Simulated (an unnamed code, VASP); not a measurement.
**PbSe: VASP beside the unnamed code**

Wanted: the spread between two codes on one cell, functional and k mesh. The cell comes out of the VASP series on this material, whose earlier steps may have relaxed, scaled or displaced it; both programs get it as it stands.

Main program and level: unnamed code; plane waves, with VASP 6.6.1 beside it; band structure at PBE, spin-orbit coupling, single point at PBE, spin-orbit coupling and band structure at PBE.

### 1. The starting structure

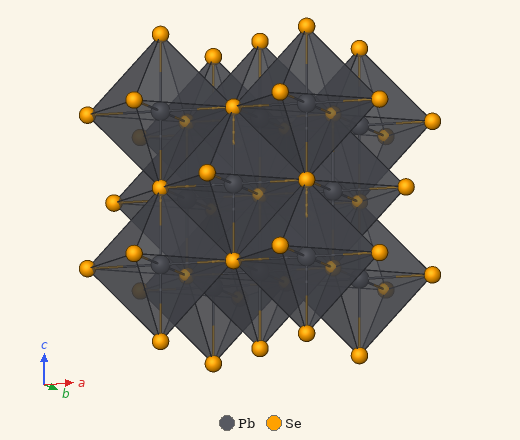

The starting structure, seen from a free direction (lead dark grey, selenium orange). This picture shows the conventional cell, with its axes. Some periodic images of atoms are drawn too.

Structure file:

```xyz
2
Lattice="0.0000 3.0606 3.0606 3.0606 0.0000 3.0606 3.0606 3.0606 0.0000" Properties=species:S:1:pos:R:3 pbc="T T T"
Pb    0.0000    0.0000    0.0000
Se    3.0606    3.0606    3.0606
```

### 2. VASP: band structure, PBE, spin-orbit coupling

Levels along a path test the potential and the projectors away from the mesh points.

Lines of VASP's logs that name or quote its potential files are left out.

Contents of INCAR:

```
SYSTEM = PbSe
PREC = Accurate
ENCUT = 400
EDIFF = 1E-06
NELM = 100
ISMEAR = 0
SIGMA = 0.02
LREAL = .FALSE.
ALGO = Normal
GGA = PE
LNONCOLLINEAR = .TRUE.
MAGMOM = 0 0 0 0 0 0
NBANDS = 32
GGA_COMPAT = .FALSE.
LASPH = .TRUE.
LSORBIT = .TRUE.
LORBIT = 11
LWAVE = .FALSE.
LCHARG = .FALSE.
KPAR = 4
ISIF = 2
```

Contents of POSCAR:

```
PbSe
1.0
    0.0000000000      3.0606500000      3.0606500000
    3.0606500000      0.0000000000      3.0606500000
    3.0606500000      3.0606500000      0.0000000000
Pb Se
1 1
Direct
    0.0000000000      0.0000000000      0.0000000000
    0.5000000000      0.5000000000      0.5000000000
```

Contents of KPOINTS:

```
Automatic mesh
0
Gamma
8 8 8
0 0 0
```

Contents of KPOINTS_OPT:

```
Line mode
16
Line-mode
Reciprocal
  0.00000000   0.00000000   0.00000000 GAMMA
  0.50000000   0.00000000   0.50000000 X

  0.50000000   0.00000000   0.50000000 X
  0.50000000   0.25000000   0.75000000 W

  0.50000000   0.25000000   0.75000000 W
  0.37500000   0.37500000   0.75000000 K

  0.37500000   0.37500000   0.75000000 K
  0.00000000   0.00000000   0.00000000 GAMMA

  0.00000000   0.00000000   0.00000000 GAMMA
  0.50000000   0.50000000   0.50000000 L

  0.50000000   0.50000000   0.50000000 L
  0.62500000   0.25000000   0.62500000 U

  0.62500000   0.25000000   0.62500000 U
  0.50000000   0.25000000   0.75000000 W

  0.50000000   0.25000000   0.75000000 W
  0.50000000   0.50000000   0.50000000 L

  0.50000000   0.50000000   0.50000000 L
  0.37500000   0.37500000   0.75000000 K

  0.62500000   0.25000000   0.62500000 U
  0.50000000   0.00000000   0.50000000 X
```

Potentials, in the order of the species: Pb_d and Se (PBE family, release 64).

The run is started by

```bash
mpirun -np 4 vasp_ncl
```

Numbers of over 12 decimals in the logs are rounded to 6 here.

The log of the run:

```text
[banner, memory and clock lines left out]
running    4 mpi-ranks, on    1 nodes
 distrk:  each k-point on    1 cores,    4 groups
 distr:  one band on    1 cores,    1 groups

 POSCAR found type information on POSCAR PbSe
 POSCAR found :  2 types and       2 ions
 LDA part: xc-table for (Slater+PW92), standard interpolation
 POSCAR, INCAR and KPOINTS ok, starting setup
 FFT: planning ... GRIDC
 FFT: planning ... GRID_SOFT
 FFT: planning ... GRID
 WAVECAR not read
 entering main loop
       N       E                     dE             d eps       ncg     rms          rms(c)
DAV:   1     0.190278002750E+03    0.19028E+03   -0.78277E+03  1856   0.107E+03
DAV:   2     0.102528703891E+02   -0.18003E+03   -0.17203E+03  1960   0.331E+02
DAV:   3    -0.810989331529E+01   -0.18363E+02   -0.18019E+02  2440   0.126E+02
DAV:   4    -0.881170506933E+01   -0.70181E+00   -0.70098E+00  2144   0.272E+01
DAV:   5    -0.884256408148E+01   -0.30859E-01   -0.30857E-01  2864   0.549E+00    0.269E+00
DAV:   6    -0.859749916035E+01    0.24506E+00   -0.52043E-01  2616   0.609E+00    0.151E+00
DAV:   7    -0.859909111209E+01   -0.15920E-02   -0.11828E-01  2312   0.175E+00    0.916E-01
DAV:   8    -0.860182281107E+01   -0.27317E-02   -0.87568E-03  2280   0.112E+00    0.427E-01
DAV:   9    -0.860219677762E+01   -0.37397E-03   -0.81859E-04  2256   0.257E-01    0.158E-01
DAV:  10    -0.860201707818E+01    0.17970E-03   -0.98619E-04  2616   0.355E-01    0.374E-02
DAV:  11    -0.860207245563E+01   -0.55377E-04   -0.16293E-04  2168   0.880E-02    0.124E-02
DAV:  12    -0.860207817774E+01   -0.57221E-05   -0.19139E-05  2576   0.487E-02    0.645E-03
DAV:  13    -0.860207807185E+01    0.10589E-06   -0.48298E-07  1608   0.674E-03
   1 F= -.86020781E+01 E0= -.86020778E+01  d E =-.561669E-06  mag=     0.0000    -0.0000    -0.0000
 Start KPOINTS_OPT (optional k-point list driver)
k-point batch [1-29\160]
       N       E                     dE             ncg
DAV:   1     0.216974179756E+04   -0.92017E+04     1856
DAV:   2    -0.308589811057E+04   -0.52556E+04     1936
DAV:   3    -0.359838827435E+04   -0.51249E+03     2480
DAV:   4    -0.361583742910E+04   -0.17449E+02     2256
DAV:   5    -0.361661280252E+04   -0.77537E+00     2968
DAV:   6    -0.361661963359E+04   -0.68311E-02     2312
DAV:   7    -0.361661987109E+04   -0.23751E-03     2944
DAV:   8    -0.361661987354E+04   -0.24454E-05     2072
DAV:   9    -0.361661987369E+04   -0.15136E-06     1592
[...]
k-point batch [146-160\160]
       N       E                     dE             ncg
DAV:   1     0.832136068191E+04   -0.73881E+04      960
DAV:   2     0.564750577115E+04   -0.26739E+04      960
DAV:   3     0.539353842540E+04   -0.25397E+03     1288
DAV:   4     0.538477499778E+04   -0.87634E+01     1152
DAV:   5     0.538438009691E+04   -0.39490E+00     1504
DAV:   6     0.538437477078E+04   -0.53261E-02     1200
DAV:   7     0.538437463599E+04   -0.13479E-03     1488
DAV:   8     0.538437463449E+04   -0.15005E-05     1056
DAV:   9     0.538437463442E+04   -0.71118E-07      816
```

OUTCAR, selected parts (step 2):

```text
ion  position               nearest neighbor table
   1  0.000  0.000  0.000-   2 3.06   2 3.06   2 3.06   2 3.06   2 3.06   2 3.06
   2  0.500  0.500  0.500-   1 3.06   1 3.06   1 3.06   1 3.06   1 3.06   1 3.06

  LATTYP: Found a face centered cubic cell.
 ALAT       =     6.1213000000

 Subroutine GETGRP returns: Found 48 space group operations
 (whereof 48 operations were pure point group operations)

The static configuration has the point symmetry O_h .

 Found     29 irreducible k-points:

   k-points           NKPTS =     29   k-points in BZ     NKDIM =     29   number of bands    NBANDS=     32

   dimension x,y,z NGX =    28 NGY =   28 NGZ =   28
   dimension x,y,z NGXF=    56 NGYF=   56 NGZF=   56

   ENCUT  =  400.0 eV  29.40 Ry    5.42 a.u.   7.06  7.06  7.06*2*pi/ulx,y,z

   NELECT =      20.0000    total number of electrons

 k-points in reciprocal lattice and weights: Automatic mesh
   0.00000000  0.00000000  0.00000000       0.002
   0.12500000  0.00000000  0.00000000       0.016
   0.25000000  0.00000000  0.00000000       0.016
   0.37500000  0.00000000  0.00000000       0.016
   0.50000000  0.00000000  0.00000000       0.008
   0.12500000  0.12500000  0.00000000       0.012
   0.25000000  0.12500000  0.00000000       0.047
   0.37500000  0.12500000  0.00000000       0.047
   0.50000000  0.12500000  0.00000000       0.047
[...]
-0.37500000  0.50000000  0.12500000       0.023
  -0.25000000  0.50000000  0.25000000       0.012

 average (electrostatic) potential at core
       1 -92.2152       2 -52.9938

 E-fermi :   5.0104

 k-point     1 :       0.0000    0.0000    0.0000
  band No.  band energies     occupation
    ...
     16       2.7015      1.00000
     17       3.3311      1.00000
     18       3.3311      1.00000
     19       3.3311      1.00000
     20       3.3311      1.00000
     21       8.2867      0.00000
     22       8.2867      0.00000
     23      10.4626      0.00000
     24      10.4626      0.00000
     25      10.4626      0.00000
    ...

 k-point     2 :       0.1250    0.0000    0.0000
  band No.  band energies     occupation
    ...
     16       2.8244      1.00000
     17       3.3632      1.00000
     18       3.3632      1.00000
     19       3.5415      1.00000
     20       3.5415      1.00000
     21       7.7092      0.00000
     22       7.7092      0.00000
     23       9.3376      0.00000
     24       9.3376      0.00000
     25       9.6808      0.00000
    ...

 k-point     3 :       0.2500    0.0000    0.0000
  band No.  band energies     occupation
    ...
     16       3.0458      1.00000
     17       3.4581      1.00000
     18       3.4581      1.00000
     19       4.0287      1.00000
     20       4.0287      1.00000
     21       6.6211      0.00000
     22       6.6211      0.00000
     23       7.9073      0.00000
     24       7.9073      0.00000
     25       8.4975      0.00000
    ...

  Total        0.7324250      0.7324250      0.7324250      0.0000000      0.0000000     -0.0000000
  in kB       20.4645743     20.4645743     20.4645743      0.0000000      0.0000000     -0.0000000
  external PRESSURE =      20.4645743 kB  Pullay stress =       0.0000000 kB

  energy-cutoff  :      400.00
  volume of cell :       57.34
      direct lattice vectors                 reciprocal lattice vectors
     0.000000000  3.060650000  3.060650000    -0.163363991  0.163363991  0.163363991
     3.060650000  0.000000000  3.060650000     0.163363991 -0.163363991  0.163363991
     3.060650000  3.060650000  0.000000000     0.163363991  0.163363991 -0.163363991

 POSITION                                       TOTAL-FORCE (eV/Angst)
 -----------------------------------------------------------------------------------
      0.00000      0.00000      0.00000         0.000000      0.000000      0.000000
      3.06065      3.06065      3.06065        -0.000000     -0.000000     -0.000000
 -----------------------------------------------------------------------------------
    total drift:                               -0.000000      0.000000      0.000000

  FREE ENERGIE OF THE ION-ELECTRON SYSTEM (eV)
  ---------------------------------------------------
  free  energy   TOTEN  =        -8.6020780718 eV

  energy  without entropy=       -8.6020775102  energy(sigma->0) =       -8.60207779

 Spin-Orbit-Coupling matrix elements
 Ion:    1  E_soc:     -0.8481867
 Ion:    2  E_soc:     -0.0487491

 total charge
# of ion       s       p       d       tot
------------------------------------------
    1        1.464   0.563   9.841  11.868
    2        1.472   2.319   0.018   3.809
--------------------------------------------------
tot          2.936   2.882   9.859  15.677

 magnetization (x)
# of ion       s       p       d       tot
------------------------------------------
    1       -0.000   0.000   0.000  -0.000
    2        0.000   0.000   0.000   0.000
--------------------------------------------------
tot         -0.000   0.000   0.000  -0.000

 magnetization (y)
# of ion       s       p       d       tot
------------------------------------------
    1       -0.000   0.000   0.000  -0.000
    2        0.000   0.000   0.000   0.000
--------------------------------------------------
tot         -0.000   0.000   0.000  -0.000

 magnetization (z)
# of ion       s       p       d       tot
------------------------------------------
    1        0.000   0.000  -0.000   0.000
    2        0.000   0.000   0.000   0.000
--------------------------------------------------
tot          0.000   0.000  -0.000   0.000

[... 3 further parts left out ...]
```

The run ends at a pressure of 2.05 GPa.

### 3. The unnamed code: band structure, PBE, spin-orbit coupling

The unnamed code runs on its fully relativistic PAW (standard-fr) files.

The same cell, functional, mesh and smearing now go to the unnamed code, which takes its cutoff from its data sets.

Contents of input.yaml:

```yaml
crystal:
  lattice:
    - [0.0, 3.06065, 3.06065]
    - [3.06065, 0.0, 3.06065]
    - [3.06065, 3.06065, 0.0]
  atoms:
    - { symbol: Pb, position: [0.0, 0.0, 0.0] }
    - { symbol: Se, position: [0.5, 0.5, 0.5] }
hamiltonian:
  xc: pbe
  pseudopotentials: { kind: paw_fr }
magnetization:
  noncollinear: true
  spin_orbit: true
kpoints:
  mp_grid: { grid: [8, 8, 8] }
  band_path:
    path:
      - [0.0, 0.0, 0.0]
      - [0.16667, 0.0, 0.16667]
      - [0.33333, 0.0, 0.33333]
      - [0.5, 0.0, 0.5]
      - [0.5, 0.08333, 0.58333]
      - [0.5, 0.18333, 0.68333]
      - [0.5, 0.25, 0.75]
      - [0.45, 0.3, 0.75]
      - [0.40833, 0.34167, 0.75]
      - [0.35, 0.35, 0.7]
      - [0.225, 0.225, 0.45]
      - [0.075, 0.075, 0.15]
      - [0.03333, 0.03333, 0.03333]
      - [0.23333, 0.23333, 0.23333]
      - [0.4, 0.4, 0.4]
      - [0.5, 0.5, 0.5]
      - [0.51667, 0.46667, 0.51667]
      - [0.55833, 0.38333, 0.55833]
      - [0.60833, 0.28333, 0.60833]
      - [0.60833, 0.25, 0.64167]
      - [0.55833, 0.25, 0.69167]
      - [0.51667, 0.25, 0.73333]
      - [0.5, 0.3, 0.7]
      - [0.5, 0.38333, 0.61667]
      - [0.5, 0.48333, 0.51667]
      - [0.475, 0.475, 0.55]
      - [0.425, 0.425, 0.65]
      - [0.38333, 0.38333, 0.73333]
      - [0.59167, 0.18333, 0.59167]
      - [0.55, 0.1, 0.55]
      - [0.5, 0.0, 0.5]
    npoints: 1
scf:
  occupations: { method: gaussian, width: 0.02 }
  n_extra_bands: 14
output:
  forces: true
  stress: true
  eigenvalues: true
  write_density: true
  write_potential: true
  elf: true
  volumetric_format: npy
```

The run is started by

```bash
dft run input.yaml --threads 2 --pin off --max-ram 4608MiB --backend cpu --events-out ev --progress --plain --runs-dir out
```

The log of the run:

```text
scf.n_extra_bands = 14 over 30 filled bands (N_el = 30.0): the run solves 44 bands
Engine: dft, x86_64-unknown-linux-gnu
Pseudopotentials: kind: paw_fr
Pseudopotential: Pb, paw_fr, valence charge 14, recommended cutoff 420 eV (normal), Pb.paw#standard-fr
Pseudopotential: Se, paw_fr, valence charge 16, recommended cutoff 420 eV (normal), Se.paw#standard-fr
Functional definition: PBE
  parameter kappa = 0.804
  parameter beta = 0.066725
  exchange = pbe_x(kappa = kappa, mu = beta*pi^2/3)
  correlation = pbe_c(beta = beta)
non-collinear run that drives no moment, with spin-orbit: no starting moment large enough to seed its density (crystal.atoms[].spin), no starting occupations that ask for one, no magnetisation constraint and no magnetic field, so the semilocal B_xc is pinned to zero
Crystal: 2 atoms, lattice volume = 57.342 Å³
Basis set: ecut = 420 eV, 1139 PW (Γ), exchange–correlation on 60×60×60 points (8 copies of the dense FFT grid, shifted against one another)
Bands: 44, of which v1, the nominal top of the filled ones, is band 30 counted from 1 (29 counted from 0)
Symmetry: 48 space group operations + 48 with time reversal
Magnetic group: BNS 225.117 (UNI 1619), of the structure as read, at distance tolerance 3.9e-5 Å
k-points: 29 of 512
Projection manifold: j_resolved (fully-relativistic pseudo-atomic orbitals)
Non-local potential: Pb, projectors of the file, l = 0: 2, l = 1: 4, l = 2: 4, l = 3: 4
Non-local potential: Se, projectors of the file, l = 0: 2, l = 1: 4, l = 2: 6, l = 3: 2
PAW form: soft (Blöchl's): semilocal exchange-correlation on the pseudo side does not see the compensation charge
PAW one-centre angular grid: Pb, 590 points (default); XC on 96 Gauss nodes
PAW one-centre angular grid: Se, 590 points (default); XC on 96 Gauss nodes
Initial density: superposition of atomic densities (chi_scale 0.1, normalization cell, long waves kept (reshape's long-wave potential 0.00 eV rms))
Initial wavefunctions: pseudopotential atomic-orbital guess
Functional: x = pbe(κ = 0.804, μ = 0.219515), c = pbe(β = 0.066725)
SCF iter   1: F=—  HF=-17415.335482 eV  |F-HF|=—  |Δ(HF+E_count)|=         —  Δρ=1.90e-2  dr2=3.02e-1  dr2_m=0.00e0 (ungated)  ethr=3.10e-3  |M|=0.00e0 ∫|m|=0.00e0 μB  |m|>n=0.0e0 m-floor=0.0e0 τ_xc=0.0e0  β_m=0.30  ⟨swp⟩=8.4  Hψ=3247  notcnv=0  defer=46
preconditioner: auto → none  [insulator: Δε(μ)=0.034 eV  Ē_g=17.729 eV  σ=0.020 eV  W_gap=0.78  n_scr=14 (ndim 8)  ℏωp=21.9 eV  f_vac=0.000  D(μ)=0.42/eV (n_scr^D=0)  ε∞_Penn≈2.5]
SCF iter   2: F=—  HF=-17415.276144 eV  |F-HF|=—  |Δ(HF+E_count)|=   5.93e-2  Δρ=1.03e-2  dr2=5.95e-2  dr2_m=0.00e0 (ungated)  ethr=1.01e-3  |M|=0.00e0 ∫|m|=0.00e0 μB  |m|>n=0.0e0 m-floor=0.0e0 τ_xc=0.0e0  β_m=0.40  ⟨swp⟩=2.0  Hψ=858  notcnv=0  defer=204
SCF iter   3: F=—  HF=-17415.273177 eV  |F-HF|=—  |Δ(HF+E_count)|=   2.97e-3  Δρ=4.38e-3  dr2=9.06e-3  dr2_m=0.00e0 (ungated)  ethr=1.98e-4  |M|=0.00e0 ∫|m|=0.00e0 μB  |m|>n=0.0e0 m-floor=0.0e0 τ_xc=0.0e0  β_m=0.54  ⟨swp⟩=2.1  Hψ=657  notcnv=0  defer=204
SCF iter   4: F=—  HF=-17415.274846 eV  |F-HF|=—  |Δ(HF+E_count)|=   1.67e-3  Δρ=6.30e-4  dr2=1.39e-4  dr2_m=0.00e0 (ungated)  ethr=3.02e-5  |M|=0.00e0 ∫|m|=0.00e0 μB  |m|>n=0.0e0 m-floor=0.0e0 τ_xc=0.0e0  β_m=0.59  ⟨swp⟩=2.6  Hψ=785  notcnv=0  defer=204
SCF iter   5: F=—  HF=-17415.274930 eV  |F-HF|=—  |Δ(HF+E_count)|=   8.33e-5  Δρ=1.17e-4  dr2=4.65e-6  dr2_m=0.00e0 (ungated)  ethr=4.63e-7  |M|=0.00e0 ∫|m|=0.00e0 μB  |m|>n=0.0e0 m-floor=0.0e0 τ_xc=0.0e0  β_m=0.66  ⟨swp⟩=2.1  Hψ=713  notcnv=0  defer=204
SCF iter   6: F=—  HF=-17415.274931 eV  |F-HF|=—  |Δ(HF+E_count)|=   1.41e-6  Δρ=3.24e-5  dr2=3.51e-7  dr2_m=0.00e0 (ungated)  ethr=1.55e-8  |M|=0.00e0 ∫|m|=0.00e0 μB  |m|>n=0.0e0 m-floor=0.0e0 τ_xc=0.0e0  β_m=0.68  ⟨swp⟩=2.9  Hψ=951  notcnv=0  defer=204
SCF iter   7: F=-17415.274931 eV  HF=-17415.274931 eV  |F-HF|=7.81e-9  |Δ(HF+E_count)|=   2.48e-7  Δρ=4.52e-6  dr2=6.13e-9  dr2_m=0.00e0 (ungated)  ethr=3.33e-10  |M|=0.00e0 ∫|m|=0.00e0 μB  |m|>n=0.0e0 m-floor=0.0e0 τ_xc=0.0e0  ⟨swp⟩=15.7  Hψ=5140  notcnv=0
SCF 1 converged in 7 iterations: F = -17415.274931 eV  dr2 = 6.13e-9
  greatest PAW one-centre occupation: 0.999 electrons in one spin orbital (limit 2), on the Se atom at site 1 (counted from 0), in its partial waves of l = 2
NSCF: frozen V_eff on 31 k-points
SCF converged after 7 iterations
Magnetization: |M| = 0.0000 μB,  M = (+0.0000, +0.0000, +0.0000) μB
Absolute magnetization: 0.0000 μB (∫|m|)
  site 0: m = (+0.0000, +0.0000, +0.0000) μB, |m| = 0.0000 μB  (R = 1.26 Å)
  site 1: m = (+0.0000, +0.0000, +0.0000) μB, |m| = 0.0000 μB  (R = 1.26 Å)
Free energy (F): -17415.274931 eV
Harris-Foulkes:  -17415.274931 eV  (|F-HF|=7.81e-9)
Internal energy: -17415.274931 eV  (E = F + TS)
E sigma→0 (E₀):  -17415.274931 eV
Fermi energy:    8.920881 eV
--- Per-component energies (eV) ---
  E_band       = -425.561084
  E_kinetic    = 406.951441
  E_local      = -3526.967096  (includes V_loc(G=0)·N_el)
  E_nonlocal   = -244.923336
  E_hartree    = 1642.161095
  E_xc         = -325.691006
  E_vxc        = -231.480004  (∫ρ·V_xc dr)
  E_paw        = -12355.098267  (= ΣΔE_a)
  E_vpaw       = -113.462537  (= ΣTr[D̂ρ^β])
  E_aug_tail   = -0.000504  (compensation charges beyond the density's cutoff)
  E_ewald      = -3011.707258
  E_smearing   = -0.000000  (= −TS)
  E_closure    = -0.000000  (closes the sum)
  Σ components = -17415.274931   (vs F -17415.274931, Δ=0.00e0)
--- Forces (eV/Å), atoms counted from 1 ---
  atom   1  Pb     0.00000000    -0.00000000     0.00000000
  atom   2  Se     0.00000000    -0.00000000    -0.00000000
  max |Σ_I F_I| component: 9.99e-29 eV/Å
--- Stress (GPa, compression-positive) ---
        1.981998       0.000000       0.000000
        0.000000       1.981998       0.000000
       -0.000000      -0.000000       1.981998
  P = ⅓ Tr σ = 1.9820 GPa (19.820 kbar)
--- Band table (eV; the first three rows and the last of 29) ---
  k-point 0: bands = [... 26 lower, 7.2736, 7.2736, 7.2736, 7.2736, 12.0638, 12.0638, 14.4255, 14.4255, ... 10 higher]
  k-point 1: bands = [... 26 lower, 7.3058, 7.3058, 7.4864, 7.4864, 11.5142, 11.5142, 13.2999, 13.2999, ... 10 higher]
  k-point 2: bands = [... 26 lower, 7.4007, 7.4007, 7.9749, 7.9749, 10.4644, 10.4644, 11.8591, 11.8591, ... 10 higher]
  k-point 28: bands = [... 26 lower, 4.8218, 4.8218, 8.1774, 8.1774, 10.6731, 10.6731, 13.8486, 13.8486, ... 10 higher]
```

Run time: 5.8 s. Hardware: 2 threads of Intel Xeon 6975P-C (Granite Rapids), shared host; peak memory 0.59 GiB; 11 s of CPU time.

The column dr2 measures how far the density is from self-consistency, as an energy; F and HF (Harris–Foulkes) agree once it is small.

(Continued in part 2 of 2.)

[Lines on the potential files, build, host, timing and source positions are cut from VASP's logs without a mark.]

[Logs are printed without paths, hosts, clocks, repeated set-up lines and the standing remarks that a program may print on its own settings, such as how far it seeks lower states.]

[Hosts, paths, dates, database ids (printed as entryN), source tags and the programs' standing remarks are cut or masked in the printed files.]
